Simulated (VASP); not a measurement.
## CoC4N6: pressure against volume, fitted and tested on a withheld row

System: CoC4N6, 2 Co, 8 C and 12 N in the cell, space group Pnnm. From the study “CoC4N6 with LDA + U: from relaxation to properties”.

Method: LDA, DFT+U (Co d 3 eV), spin-polarised from a ferromagnetic start; plane waves and PAW (Co, C, N) (VASP 6.6.1). Settings shared by all rows: PAW datasets (Co, C, N), PAW release LDA 64, 4×3×3 k-mesh, ENCUT 520 eV, ISMEAR 0, SIGMA 0.05 eV, starting moments on C, Co and N, summing to 5.814 μB. The run is spin-polarised, with a total moment of 6.00 μB a cell. Semilocal functionals usually underestimate gaps. Only the typed magnetic starts were tried, so the magnetic ground state may differ and with it the other results. No search among competing phases was made, and a listed structure need not be the one stable at ambient conditions. All values are for a static lattice at zero temperature.

Each row is one run; the cell is scaled evenly and the fractional positions agree within 0.0002.

Results; the value marked ? is withheld:

```
volume (Å³/atom)  pressure (GPa)
          12.076           11.57
          12.333            7.33
           12.59            3.49
          12.847            0.04
          13.104           -3.16
          13.361           -6.03
          13.618               ?
```

Choose a law, fit it, and give the withheld pressure (volume = 13.618 Å³/atom).

**Law.** The bulk modulus is B = −dP/d ln V, and it changes with volume, so the pressure is fitted as a parabola in u = ln(V/12.847). In symbols, P = c0 + c1 u + c2 u², with pressure in GPa.

**Fit.** Least squares on 6 rows gives c0 = 0.0099731, c1 = -166.491 and c2 = 324.427.

```
volume (Å³/atom)          u  computed     fit  computed − fit
          12.076   -0.06189     11.57  11.557           0.013
          12.333  -0.040832      7.33   7.349          -0.019
           12.59  -0.020207      3.49   3.507          -0.017
          12.847          0      0.04   0.010           0.030
          13.104   0.019807     -3.16  -3.160           0.000
          13.361    0.03923     -6.03  -6.022          -0.008
```

At V = 12.847, where u = 0, the slope gives B = −dP/d ln V = 166 GPa. The fit crosses zero pressure at u = 6.0e-5, V = 12.85 Å³/atom.

Shape and fractional positions are held, so this modulus can lie above that of a cell free to relax.

**Prediction.** At volume = 13.618 Å³/atom, u = 0.058282, so the law predicts -8.591 GPa. The computed value is -8.65 GPa, 0.059 below the prediction (0.7 % of it). The row lies beyond the fitted rows, so this is an extrapolation. The miss is 3.4 times the rms residual of the fit, 0.017.

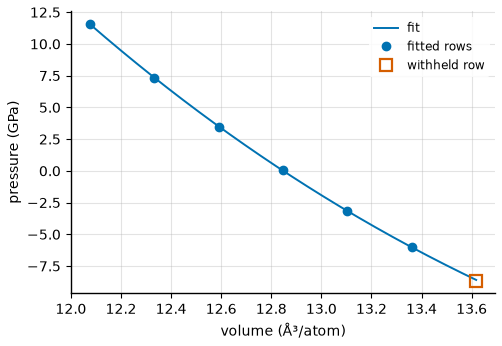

The rows, the fitted law and the withheld row.

Measured cost of this study's runs, whether or not they are used above (VASP, SCF, LDA+U, spin-polarised, CoC4N6, 22 atoms, k-mesh 4×3×3, cutoff 520 eV): 7 runs, 78 s to 1.8 min each, on 8 MPI ranks of Intel Xeon 6975P-C (Granite Rapids), shared host.

[Lines on the potential files, build, host, timing and source positions are cut from VASP's logs without a mark.]

[Logs are printed without paths, hosts, clocks, repeated set-up lines and the standing remarks that a program may print on its own settings, such as how far it seeks lower states.]

[Hosts, paths, dates, database ids (printed as entryN), source tags and the programs' standing remarks are cut or masked in the printed files.]

[A measured line is paired with the nearest computed mode of its activity, which favours agreement.]

[In band tables of VASP the shares of atoms and orbitals are scaled to a sum of 1 inside the atoms' spheres.]
